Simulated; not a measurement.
**SiAsH (singlet): PBE, BLYP, r2SCAN, B97M-V, PBE0, B3LYP, wB97M-V, B2PLYP over vertical spin and charge gaps, def2-QZVPP**

Aim: run SiAsH (singlet) with these functionals over vertical spin and charge gaps, and hold them against the top wave-function level at the same points.

Program: an electronic-structure code, Gaussian basis. Level of theory: def2-QZVPP, all electrons in the functionals, frozen cores in the correlation of double hybrids and RPA. These are calculated values, not measurements.

Plan: PBE, BLYP, r2SCAN, B97M-V, PBE0, B3LYP, wB97M-V, B2PLYP, at charge 0, singlet; charge 0, triplet; charge 1, doublet (not every functional at every point).

6 further runs of the same task are left out: 1 that didn't finish, 5 set aside as unsound or not needed.

## (1) What is computed

The geometry is a PBE0/def2-TZVP stationary point (not a proven minimum). No spin-orbit coupling is included. The filled d shell of As may be among the frozen orbitals whatever the setting's name suggests.

3 atoms, charge 0, spin multiplicity 1.

Atoms are counted from 1 here; the program's logs count them from 0.

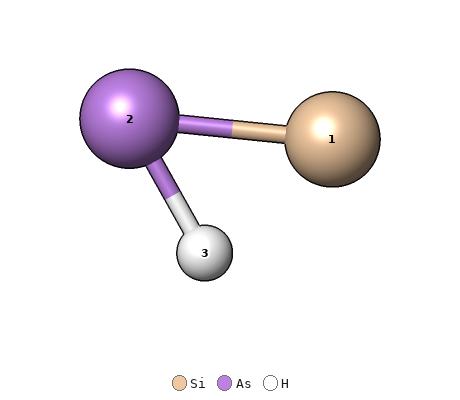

The structure; silicon light orange, arsenic purple, hydrogen white; atoms are numbered from 1 in the order of the file.

No dispersion term is added; B97M-V, wB97M-V hold VV10 nonlocal correlation. B3LYP takes the VWN-RPA correlation.

The geometry shown and the zero of energy belong to the point charge 0, singlet. The yardstick, RCCSD(T), and other wave-function levels (R restricted, U unrestricted, valence and pair active spaces) come from earlier runs.

## (2) PBE, charge 0, singlet

File in.yaml:

```yaml
crystal:
  periodic: [false, false, false]
  atoms:
    - {symbol: Si, position_ang: [0.000000, -0.026419, 1.559119]}
    - {symbol: As, position_ang: [0.000000, -0.007742, -0.589232]}
    - {symbol: H, position_ang: [0.000000, 1.311581, 0.354737]}
basis:
  gaussian: {orbitals: "def2-QZVPP.json"}
magnetization: {spin_polarized: true, initial_magnetization: 0}
hamiltonian: {xc: {name: PBE}}
output: {orbitals: {seedname: orbitals}}
```

The run is started by

```
> dft run in.yaml --threads 1 --pin off --events-out ev --progress --plain --max-ram 2393MiB
```

The program printed:

```text
Functional definition: PBE
  name "PBE"
  cite "Perdew, Burke & Ernzerhof, Phys. Rev. Lett. 77, 3865 (1996) doi:10.1103/PhysRevLett.77.3865"
  parent pbe
  parameter kappa = 0.804
  parameter beta = 0.06672455060314922
  exchange = pbe_x(kappa = kappa, mu = beta*pi^2/3)
  correlation = pbe_c(beta = beta)
906 factors; their error is unknown
mean field evaluation 1: about -68720.9713 eV, gradient 1.8e1 eV
mean field evaluation 2: about -68719.9037 eV, gradient 2.3e1 eV
mean field evaluation 4: about -68722.5243 eV, gradient 4.0e0 eV
mean field evaluation 8: about -68722.6373 eV, gradient 1.2e-1 eV
mean field -68722.63730883 eV, -2525.5103392231 hartree, gradient 6.8e-5 eV, S^2 0.000000; 0 other end points of the search recorded, 0 dependent functions left out
reference -68722.63733993 eV, -2525.5103403659 hartree; 24, 24 occupied and 165, 165 virtual orbitals, 906 factors
Total energy: -68722.63733993 eV, -2525.5103403659 hartree
```

It took 5.5 s on 1 thread of Arm Neoverse V1, shared host.

From the report: ⟨S²⟩ of the determinant 0.000 (pure singlet: 0.00).

## (3) PBE, charge 1, doublet

in.yaml, as its differences from that of step 2:

```diff
@@ -8,3 +8,4 @@
   gaussian: {orbitals: "def2-QZVPP.json"}
-magnetization: {spin_polarized: true, initial_magnetization: 0}
+total_charge: 1
+magnetization: {spin_polarized: true, initial_magnetization: 1}
 hamiltonian: {xc: {name: PBE}}
```

Launched as before.

The program printed:

```text
Functional definition: PBE
  name "PBE"
  cite "Perdew, Burke & Ernzerhof, Phys. Rev. Lett. 77, 3865 (1996) doi:10.1103/PhysRevLett.77.3865"
  parent pbe
  parameter kappa = 0.804
  parameter beta = 0.06672455060314922
  exchange = pbe_x(kappa = kappa, mu = beta*pi^2/3)
  correlation = pbe_c(beta = beta)
906 factors; their error is unknown
mean field evaluation 1: about -68709.1675 eV, gradient 2.8e1 eV
mean field evaluation 2: about -68694.9008 eV, gradient 5.3e1 eV
mean field evaluation 4: about -68712.9236 eV, gradient 1.1e1 eV
mean field evaluation 8: about -68713.7260 eV, gradient 8.1e-2 eV
mean field evaluation 16: about -68713.7226 eV, gradient 1.1e-3 eV
mean field evaluation 32: about -68713.6442 eV, gradient 5.4e-6 eV
mean field -68713.72255284 eV, -2525.1827279828 hartree, gradient 8.4e-6 eV, S^2 0.755758; 4 other end points of the search recorded, 0 dependent functions left out
reference -68713.72259016 eV, -2525.1827293545 hartree; 24, 23 occupied and 165, 166 virtual orbitals, 906 factors
Total energy: -68713.72259016 eV, -2525.1827293545 hartree
```

Run time: 25 s. Hardware: 1 thread of Arm Neoverse V1, shared host; peak memory 0.42 GiB.

From the report: ⟨S²⟩ of the determinant 0.756 (pure doublet: 0.75).

From charge 0, singlet: +8.915 eV.

## (4) BLYP, charge 0, singlet

in.yaml, as its differences from that of step 3:

```diff
@@ -8,5 +8,3 @@
   gaussian: {orbitals: "def2-QZVPP.json"}
-total_charge: 1
-magnetization: {spin_polarized: true, initial_magnetization: 1}
-hamiltonian: {xc: {name: PBE}}
-output: {orbitals: {seedname: orbitals}}
+magnetization: {spin_polarized: true, initial_magnetization: 0}
+hamiltonian: {xc: {name: BLYP}}
```

The command is unchanged.

The program printed:

```text
Functional definition: BLYP
  name "BLYP"
  cite "Becke, Phys. Rev. A 38, 3098 (1988) doi:10.1103/PhysRevA.38.3098"
  cite "Lee, Yang & Parr, Phys. Rev. B 37, 785 (1988) doi:10.1103/PhysRevB.37.785"
  parameter beta = 0.0042
  parameter a = 0.04918
  parameter b = 0.132
  parameter c = 0.2533
  parameter d = 0.349
  exchange = b88_x(beta = beta)
  correlation = lyp_c(a = a, b = b, c = c, d = d)
906 factors; their error is unknown
mean field evaluation 1: about -68735.4702 eV, gradient 1.9e1 eV
mean field evaluation 2: about -68734.0193 eV, gradient 2.4e1 eV
mean field evaluation 4: about -68737.1130 eV, gradient 4.4e0 eV
mean field evaluation 8: about -68737.2481 eV, gradient 1.3e-1 eV
mean field evaluation 16: about -68737.2482 eV, gradient 6.5e-5 eV
mean field -68737.24815832 eV, -2526.0472780381 hartree, gradient 6.5e-5 eV, S^2 0.000000; 0 other end points of the search recorded, 0 dependent functions left out
reference -68737.24840906 eV, -2526.0472872524 hartree; 24, 24 occupied and 165, 165 virtual orbitals, 906 factors
Total energy: -68737.24840906 eV, -2526.0472872524 hartree
```

Wall time 5.5 s (1 thread of Arm Neoverse V1, shared host).

From the report: ⟨S²⟩ of the determinant 0.000 (pure singlet: 0.00).

## (5) BLYP, charge 1, doublet

in.yaml, as its differences from that of step 4:

```diff
@@ -8,3 +8,4 @@
   gaussian: {orbitals: "def2-QZVPP.json"}
-magnetization: {spin_polarized: true, initial_magnetization: 0}
+total_charge: 1
+magnetization: {spin_polarized: true, initial_magnetization: 1}
 hamiltonian: {xc: {name: BLYP}}
```

Launched as before.

The program printed:

```text
Functional definition: BLYP
  name "BLYP"
  cite "Becke, Phys. Rev. A 38, 3098 (1988) doi:10.1103/PhysRevA.38.3098"
  cite "Lee, Yang & Parr, Phys. Rev. B 37, 785 (1988) doi:10.1103/PhysRevB.37.785"
  parameter beta = 0.0042
  parameter a = 0.04918
  parameter b = 0.132
  parameter c = 0.2533
  parameter d = 0.349
  exchange = b88_x(beta = beta)
  correlation = lyp_c(a = a, b = b, c = c, d = d)
906 factors; their error is unknown
mean field evaluation 1: about -68723.7480 eV, gradient 2.8e1 eV
mean field evaluation 2: about -68708.2197 eV, gradient 5.4e1 eV
mean field evaluation 4: about -68727.4932 eV, gradient 1.2e1 eV
mean field evaluation 8: about -68728.4738 eV, gradient 6.2e-2 eV
mean field evaluation 16: about -68728.4705 eV, gradient 2.3e-4 eV
mean field evaluation 32: about -68728.4777 eV, gradient 2.2e-3 eV
mean field evaluation 64: about -68728.4346 eV, gradient 6.3e-1 eV
mean field -68728.47772149 eV, -2525.7249704292 hartree, gradient 8.1e-6 eV, S^2 0.755975; 7 other end points of the search recorded, 0 dependent functions left out
reference -68728.47798827 eV, -2525.7249802333 hartree; 24, 23 occupied and 165, 166 virtual orbitals, 906 factors
Total energy: -68728.47798827 eV, -2525.7249802333 hartree
```

Wall time 44 s (1 thread of Arm Neoverse V1, shared host); peak memory 0.43 GiB.

From the report: ⟨S²⟩ of the determinant 0.756 (pure doublet: 0.75).

From charge 0, singlet: +8.770 eV.

## (6) r2SCAN, charge 0, singlet

in.yaml, as its differences from that of step 5:

```diff
@@ -8,4 +8,3 @@
   gaussian: {orbitals: "def2-QZVPP.json"}
-total_charge: 1
-magnetization: {spin_polarized: true, initial_magnetization: 1}
-hamiltonian: {xc: {name: BLYP}}
+magnetization: {spin_polarized: true, initial_magnetization: 0}
+hamiltonian: {xc: {name: r2SCAN}}
```

The command is unchanged.

The program printed:

```text
Functional definition: r2SCAN
  name "r2SCAN"
  cite "Furness, Kaplan, Ning, Perdew & Sun, J. Phys. Chem. Lett. 11, 8208 (2020) doi:10.1021/acs.jpclett.0c02405"
  cite "Furness, Kaplan, Ning, Perdew & Sun, J. Phys. Chem. Lett. 11, 9248 (2020) doi:10.1021/acs.jpclett.0c03077"
  parent r2scan
  parameter k0 = 0.174
  parameter k1 = 0.065
  parameter a1 = 4.9479
  exchange = r2scan_x(k0 = k0, k1 = k1, a1 = a1)
  correlation = r2scan_c
906 factors; their error is unknown
mean field evaluation 1: about -68733.2359 eV, gradient 1.6e1 eV
mean field evaluation 2: about -68732.4242 eV, gradient 2.0e1 eV
mean field evaluation 4: about -68734.4681 eV, gradient 2.9e0 eV
mean field evaluation 8: about -68734.5298 eV, gradient 4.8e-2 eV
mean field evaluation 16: about -68734.5250 eV, gradient 6.6e-6 eV
mean field -68734.52495631 eV, -2525.9472022101 hartree, gradient 6.7e-6 eV, S^2 0.000000; 2 other end points of the search recorded, 0 dependent functions left out
reference -68734.52497066 eV, -2525.9472027375 hartree; 24, 24 occupied and 165, 165 virtual orbitals, 906 factors
Total energy: -68734.52497066 eV, -2525.9472027375 hartree
```

Wall time 16 s (1 thread of Arm Neoverse V1, shared host); peak memory 0.27 GiB.

From the report: ⟨S²⟩ of the determinant 0.000 (pure singlet: 0.00).

## (7) r2SCAN, charge 1, doublet

in.yaml, as its differences from that of step 6:

```diff
@@ -8,3 +8,4 @@
   gaussian: {orbitals: "def2-QZVPP.json"}
-magnetization: {spin_polarized: true, initial_magnetization: 0}
+total_charge: 1
+magnetization: {spin_polarized: true, initial_magnetization: 1}
 hamiltonian: {xc: {name: r2SCAN}}
```

Launched as before.

The program printed:

```text
Functional definition: r2SCAN
  name "r2SCAN"
  cite "Furness, Kaplan, Ning, Perdew & Sun, J. Phys. Chem. Lett. 11, 8208 (2020) doi:10.1021/acs.jpclett.0c02405"
  cite "Furness, Kaplan, Ning, Perdew & Sun, J. Phys. Chem. Lett. 11, 9248 (2020) doi:10.1021/acs.jpclett.0c03077"
  parent r2scan
  parameter k0 = 0.174
  parameter k1 = 0.065
  parameter a1 = 4.9479
  exchange = r2scan_x(k0 = k0, k1 = k1, a1 = a1)
  correlation = r2scan_c
906 factors; their error is unknown
mean field evaluation 1: about -68721.5697 eV, gradient 2.7e1 eV
mean field evaluation 2: about -68707.4205 eV, gradient 5.2e1 eV
mean field evaluation 4: about -68725.4225 eV, gradient 4.5e0 eV
mean field evaluation 8: about -68725.5670 eV, gradient 9.0e-2 eV
mean field evaluation 16: about -68725.5602 eV, gradient 1.1e-3 eV
mean field evaluation 32: about -68725.5098 eV, gradient 4.2e-1 eV
mean field -68725.56290786 eV, -2525.6178530041 hartree, gradient 2.5e-6 eV, S^2 0.776858; 7 other end points of the search recorded, 0 dependent functions left out
reference -68725.56292320 eV, -2525.6178535678 hartree; 24, 23 occupied and 165, 166 virtual orbitals, 906 factors
Total energy: -68725.56292320 eV, -2525.6178535678 hartree
```

Wall time 96 s (1 thread of Arm Neoverse V1, shared host); peak memory 0.47 GiB.

From the report: ⟨S²⟩ of the determinant 0.777 (pure doublet: 0.75).

From charge 0, singlet: +8.962 eV.

## (8) B97M-V, charge 0, singlet

in.yaml, as its differences from that of step 7:

```diff
@@ -8,4 +8,3 @@
   gaussian: {orbitals: "def2-QZVPP.json"}
-total_charge: 1
-magnetization: {spin_polarized: true, initial_magnetization: 1}
-hamiltonian: {xc: {name: r2SCAN}}
+magnetization: {spin_polarized: true, initial_magnetization: 0}
+hamiltonian: {xc: {name: B97M-V}}
```

Launched as before.

The program printed:

```text
Functional definition: B97M-V
  name "B97M-V"
  cite "Mardirossian & Head-Gordon, J. Chem. Phys. 142, 074111 (2015) doi:10.1063/1.4907719"
  cite "Becke, J. Chem. Phys. 107, 8554 (1997) doi:10.1063/1.475007"
  cite "Vydrov & Van Voorhis, J. Chem. Phys. 133, 244103 (2010) doi:10.1063/1.3521275"
  # Of w^i u^j: cxij and so on, Table III.
  parameter cx00 = 1.000
  parameter cx01 = 1.308
  parameter cx02 = 1.901
  parameter cx10 = 0.416
  parameter cx11 = 3.070
  parameter css00 = 1.000
  parameter css02 = -1.855
  parameter css10 = -5.668
  parameter css32 = -20.497
  parameter css42 = -20.364
  parameter cos00 = 1.000
  parameter cos01 = 1.573
  parameter cos03 = -6.298
  parameter cos10 = 2.535
  parameter cos32 = -6.427
  parameter b = 6.0
  parameter c = 0.01
  gx(w, u) = cx00 + cx01*u + cx02*u^2 + (cx10 + cx11*u)*w
  gss(w, u) = css00 + css02*u^2 + css10*w + (css32*w^3 + css42*w^4)*u^2
  gos(w, u) = cos00 + cos01*u + cos03*u^3 + cos10*w + cos32*w^3*u^2
  exchange = spin_sum(e_x_unif_s*gx(b97_w, b97_u_x))
  correlation = spin_sum(e_c_pw_mod_same_spin*gss(b97_w, b97_u_same))
      + integral(e_c_pw_mod_opposite_spin*gos(b97_w_opposite, b97_u_opposite)) + vv10(b, c)
906 factors; their error is unknown
mean field evaluation 1: about -68720.8391 eV, gradient 1.6e1 eV
mean field evaluation 2: about -68720.4400 eV, gradient 1.9e1 eV
mean field evaluation 4: about -68722.1787 eV, gradient 2.4e0 eV
mean field evaluation 8: about -68722.2151 eV, gradient 1.0e-1 eV
mean field evaluation 16: about -68722.2151 eV, gradient 1.1e-5 eV
mean field -68722.21508826 eV, -2525.4948229031 hartree, gradient 1.1e-5 eV, S^2 0.000000; 1 other end points of the search recorded, 0 dependent functions left out
reference -68722.21513447 eV, -2525.4948246012 hartree; 24, 24 occupied and 165, 165 virtual orbitals, 906 factors
Total energy: -68722.21513447 eV, -2525.4948246012 hartree
```

Wall time 21 s (1 thread of Arm Neoverse V1, shared host); peak memory 0.33 GiB.

From the report: ⟨S²⟩ of the determinant 0.000 (pure singlet: 0.00).

## (9) B97M-V, charge 1, doublet

in.yaml, as its differences from that of step 8:

```diff
@@ -8,3 +8,4 @@
   gaussian: {orbitals: "def2-QZVPP.json"}
-magnetization: {spin_polarized: true, initial_magnetization: 0}
+total_charge: 1
+magnetization: {spin_polarized: true, initial_magnetization: 1}
 hamiltonian: {xc: {name: B97M-V}}
```

Same command.

The program printed:

```text
Functional definition: B97M-V
  name "B97M-V"
  cite "Mardirossian & Head-Gordon, J. Chem. Phys. 142, 074111 (2015) doi:10.1063/1.4907719"
  cite "Becke, J. Chem. Phys. 107, 8554 (1997) doi:10.1063/1.475007"
  cite "Vydrov & Van Voorhis, J. Chem. Phys. 133, 244103 (2010) doi:10.1063/1.3521275"
  # Of w^i u^j: cxij and so on, Table III.
  parameter cx00 = 1.000
  parameter cx01 = 1.308
  parameter cx02 = 1.901
  parameter cx10 = 0.416
  parameter cx11 = 3.070
  parameter css00 = 1.000
  parameter css02 = -1.855
  parameter css10 = -5.668
  parameter css32 = -20.497
  parameter css42 = -20.364
  parameter cos00 = 1.000
  parameter cos01 = 1.573
  parameter cos03 = -6.298
  parameter cos10 = 2.535
  parameter cos32 = -6.427
  parameter b = 6.0
  parameter c = 0.01
  gx(w, u) = cx00 + cx01*u + cx02*u^2 + (cx10 + cx11*u)*w
  gss(w, u) = css00 + css02*u^2 + css10*w + (css32*w^3 + css42*w^4)*u^2
  gos(w, u) = cos00 + cos01*u + cos03*u^3 + cos10*w + cos32*w^3*u^2
  exchange = spin_sum(e_x_unif_s*gx(b97_w, b97_u_x))
  correlation = spin_sum(e_c_pw_mod_same_spin*gss(b97_w, b97_u_same))
      + integral(e_c_pw_mod_opposite_spin*gos(b97_w_opposite, b97_u_opposite)) + vv10(b, c)
906 factors; their error is unknown
mean field evaluation 1: about -68709.3559 eV, gradient 2.7e1 eV
mean field evaluation 2: about -68700.7022 eV, gradient 4.5e1 eV
mean field evaluation 4: about -68712.8825 eV, gradient 7.1e0 eV
mean field evaluation 8: about -68713.2283 eV, gradient 1.1e-1 eV
mean field evaluation 16: about -68713.2256 eV, gradient 3.0e-3 eV
mean field evaluation 32: about -68713.3118 eV, gradient 2.5e-2 eV
mean field evaluation 64: about -68713.2233 eV, gradient 3.6e-1 eV
mean field -68713.31200312 eV, -2525.1676405590 hartree, gradient 7.9e-6 eV, S^2 0.761045; 8 other end points of the search recorded, 0 dependent functions left out
reference -68713.31205705 eV, -2525.1676425408 hartree; 24, 23 occupied and 165, 166 virtual orbitals, 906 factors
Total energy: -68713.31205705 eV, -2525.1676425408 hartree
```

It took 3.5 min on 1 thread of Arm Neoverse V1, shared host; peak memory 0.55 GiB.

From the report: ⟨S²⟩ of the determinant 0.761 (pure doublet: 0.75).

From charge 0, singlet: +8.903 eV.

## (10) PBE0, charge 0, singlet

in.yaml, as its differences from that of step 9:

```diff
@@ -8,4 +8,4 @@
   gaussian: {orbitals: "def2-QZVPP.json"}
-total_charge: 1
-magnetization: {spin_polarized: true, initial_magnetization: 1}
-hamiltonian: {xc: {name: B97M-V}}
+magnetization: {spin_polarized: true, initial_magnetization: 0}
+hamiltonian: {xc: {name: PBE0}}
+output: {orbitals: {seedname: orbitals}}
```

Same command.

The program printed:

```text
Functional definition: PBE0
  name "PBE0"
  cite "Adamo & Barone, J. Chem. Phys. 110, 6158 (1999) doi:10.1063/1.478522"
  cite "Perdew, Burke & Ernzerhof, Phys. Rev. Lett. 77, 3865 (1996) doi:10.1103/PhysRevLett.77.3865"
  parent pbe
  parameter a = 0.25
  parameter kappa = 0.804
  parameter beta = 0.06672455060314922
  exchange = (1 - a)*pbe_x(kappa = kappa, mu = beta*pi^2/3) + a*exact_x
  correlation = pbe_c(beta = beta)
995 factors; their error is unknown
mean field evaluation 1: about -68723.8039 eV, gradient 1.3e1 eV
mean field evaluation 2: about -68723.8204 eV, gradient 1.3e1 eV
mean field evaluation 4: about -68724.6826 eV, gradient 1.5e0 eV
mean field evaluation 8: about -68724.8422 eV, gradient 4.0e-2 eV
mean field evaluation 16: about -68724.6372 eV, gradient 1.6e0 eV
mean field -68724.84223609 eV, -2525.5913688052 hartree, gradient 4.2e-5 eV, S^2 0.000000; 1 other end points of the search recorded, 0 dependent functions left out
reference -68724.84225957 eV, -2525.5913696679 hartree; 24, 24 occupied and 165, 165 virtual orbitals, 995 factors
Total energy: -68724.84225957 eV, -2525.5913696679 hartree
```

It took 10 s on 1 thread of Arm Neoverse V1, shared host; peak memory 0.45 GiB.

From the report: ⟨S²⟩ of the determinant 0.000 (pure singlet: 0.00).

## (11) PBE0, charge 1, doublet

in.yaml, as its differences from that of step 10:

```diff
@@ -8,3 +8,4 @@
   gaussian: {orbitals: "def2-QZVPP.json"}
-magnetization: {spin_polarized: true, initial_magnetization: 0}
+total_charge: 1
+magnetization: {spin_polarized: true, initial_magnetization: 1}
 hamiltonian: {xc: {name: PBE0}}
```

The command is unchanged.

The program printed:

```text
Functional definition: PBE0
  name "PBE0"
  cite "Adamo & Barone, J. Chem. Phys. 110, 6158 (1999) doi:10.1063/1.478522"
  cite "Perdew, Burke & Ernzerhof, Phys. Rev. Lett. 77, 3865 (1996) doi:10.1103/PhysRevLett.77.3865"
  parent pbe
  parameter a = 0.25
  parameter kappa = 0.804
  parameter beta = 0.06672455060314922
  exchange = (1 - a)*pbe_x(kappa = kappa, mu = beta*pi^2/3) + a*exact_x
  correlation = pbe_c(beta = beta)
995 factors; their error is unknown
mean field evaluation 1: about -68712.6727 eV, gradient 2.3e1 eV
mean field evaluation 2: about -68708.9636 eV, gradient 3.4e1 eV
mean field evaluation 4: about -68715.6619 eV, gradient 2.4e0 eV
mean field evaluation 8: about -68715.8523 eV, gradient 1.6e-1 eV
mean field evaluation 16: about -68715.8526 eV, gradient 1.8e-3 eV
mean field evaluation 32: about -68715.9064 eV, gradient 2.6e-2 eV
mean field -68715.90656618 eV, -2525.2629889927 hartree, gradient 2.8e-6 eV, S^2 0.767305; 4 other end points of the search recorded, 0 dependent functions left out
reference -68715.90659402 eV, -2525.2629900159 hartree; 24, 23 occupied and 165, 166 virtual orbitals, 995 factors
Total energy: -68715.90659402 eV, -2525.2629900159 hartree
```

Wall time 56 s (1 thread of Arm Neoverse V1, shared host); peak memory 0.65 GiB.

From the report: ⟨S²⟩ of the determinant 0.767 (pure doublet: 0.75).

From charge 0, singlet: +8.936 eV.

## (12) B3LYP, charge 0, singlet

in.yaml, as its differences from that of step 11:

```diff
@@ -8,5 +8,3 @@
   gaussian: {orbitals: "def2-QZVPP.json"}
-total_charge: 1
-magnetization: {spin_polarized: true, initial_magnetization: 1}
-hamiltonian: {xc: {name: PBE0}}
-output: {orbitals: {seedname: orbitals}}
+magnetization: {spin_polarized: true, initial_magnetization: 0}
+hamiltonian: {xc: {name: B3LYP}}
```

Same command.

The program printed:

```text
Functional definition: B3LYP
  name "B3LYP"
  cite "Stephens, Devlin, Chabalowski & Frisch, J. Phys. Chem. 98, 11623 (1994) doi:10.1021/j100096a001"
  cite "Becke, Phys. Rev. A 38, 3098 (1988) doi:10.1103/PhysRevA.38.3098"
  cite "Lee, Yang & Parr, Phys. Rev. B 37, 785 (1988) doi:10.1103/PhysRevB.37.785"
  cite "Vosko, Wilk & Nusair, Can. J. Phys. 58, 1200 (1980) doi:10.1139/p80-159"
  parameter a0 = 0.2
  parameter ax = 0.72
  parameter ac = 0.81
  exchange = (1 - a0 - ax)*slater_x + ax*b88_x + a0*exact_x
  correlation = (1 - ac)*vwn_rpa_c + ac*lyp_c
963 factors; their error is unknown
mean field evaluation 1: about -68736.1438 eV, gradient 1.5e1 eV
mean field evaluation 2: about -68735.9200 eV, gradient 1.6e1 eV
mean field evaluation 4: about -68737.2070 eV, gradient 1.8e0 eV
mean field evaluation 8: about -68737.3443 eV, gradient 4.2e-2 eV
mean field evaluation 16: about -68737.1478 eV, gradient 1.7e0 eV
mean field -68737.34429903 eV, -2526.0508111438 hartree, gradient 6.1e-5 eV, S^2 0.000000; 1 other end points of the search recorded, 0 dependent functions left out
reference -68737.34448660 eV, -2526.0508180371 hartree; 24, 24 occupied and 165, 165 virtual orbitals, 963 factors
Total energy: -68737.34448660 eV, -2526.0508180371 hartree
```

Wall time 10 s (1 thread of Arm Neoverse V1, shared host); peak memory 0.45 GiB.

From the report: ⟨S²⟩ of the determinant 0.000 (pure singlet: 0.00).

(Part 1 of 2 ends here.)
